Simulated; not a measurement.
# LaBi (Fm-3m): heat capacity C_V against temperature, fitted and tested on a withheld row

The database entry behind the starting cell differs from later determinations by our own check (about 0.2 % short), so it need not match the best structure at ambient conditions.

System: LaBi (Fm-3m), 1 La and 1 Bi in the cell. Cell as run: a = 4.637, b = 4.637, c = 4.637 Å, angles 60.0, 60.0, 60.0°, 2 atoms. From the study “LaBi (Fm-3m): from the cell to its phonons”.

Method: DFT PBEsol, scalar-relativistic, plane waves, PAW; PAW set soft_1. Settings shared by all rows: cutoff 420 eV, 12×12×12 k-mesh, 4×4×4 q-mesh, Methfessel-Paxton occupations, smearing width 0.2 eV, PAW set soft 1. The program's warnings: eigensolver not converged. Spin-orbit coupling is left out, which can matter for the heavy elements here. A phonon run warned that its eigensolver left some bands unconverged in a pass. These are harmonic frequencies at zero temperature: anharmonic shifts, linewidths and thermal expansion are left out.

Harmonic thermodynamic functions per atom, from the density of states. Interpolated from a 4×4×4 q mesh.

Computed values, one withheld:

| temperature (K) | heat capacity C_V (J/mol-atom/K) |
| --- | --- |
| 0 | 0.00 |
| 50 | 14.92 |
| 100 | 21.60 |
| 200 | ? |
| 300 | 24.53 |
| 400 | 24.71 |
| 500 | 24.79 |
| 600 | 24.84 |
| 700 | 24.86 |
| 800 | 24.88 |
| 900 | 24.89 |
| 1000 | 24.90 |

Q: Fit the rows given and predict the heat capacity C_V at temperature = 200 K.

**Law.** At high temperature the harmonic heat capacity approaches 3R as C_V = 3R (1 − Θ²/20T² + b/T⁴), a parabola in 1/T², with Θ the second-moment Debye temperature. Only rows above 0.85 × 3R are used. In symbols, C_V = c0 + c1 w + c2 w², w = 10⁴/T², with heat capacity C_V in J/mol-atom/K.

**Fit.** Least squares on 9 rows gives c0 = 24.9375, c1 = -3.6933 and c2 = 0.35576.

```
temperature (K)         w  computed     fit  computed − fit
            100         1     21.60  21.600           0.000
            300   0.11111     24.53  24.532          -0.002
            400    0.0625     24.71  24.708           0.002
            500      0.04     24.79  24.790           0.000
            600  0.027778     24.84  24.835           0.005
            700  0.020408     24.86  24.862          -0.002
            800  0.015625     24.88  24.880           0.000
            900  0.012346     24.89  24.892          -0.002
           1000      0.01     24.90  24.901          -0.001
```

The intercept, 24.94, stands against 3R = 24.94 J/(mol K). From the linear term, Θ = √(−20 × 10⁴ c1 / c0) = 172 K.

**Prediction.** At temperature = 200 K, w = 0.25, so the law predicts 24.036 J/mol-atom/K. The computed value is 24.03 J/mol-atom/K, within one unit of its last digit of the prediction. The row lies between fitted rows, so this is an interpolation. The miss is of the size of the rounding of the printed values.

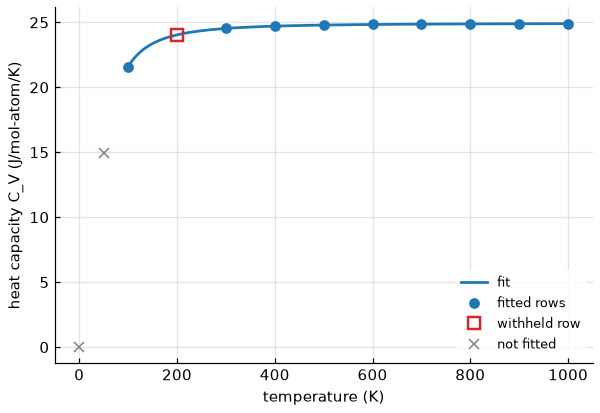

The rows, the fitted law and the withheld row.

The run (DFPT phonons, PBEsol, LaBi, 2 atoms, k-mesh 12×12×12, cutoff 420 eV, q-mesh 4×4×4) took 7 min on 4 threads of Arm Neoverse V2, shared host.

[Logs are printed without paths, hosts, clocks, repeated set-up lines and the standing remarks that a program may print on its own settings, such as how far it seeks lower states.]

[Hosts, paths, dates, database ids (printed as entryN), source tags and the programs' standing remarks are cut or masked in the printed files.]
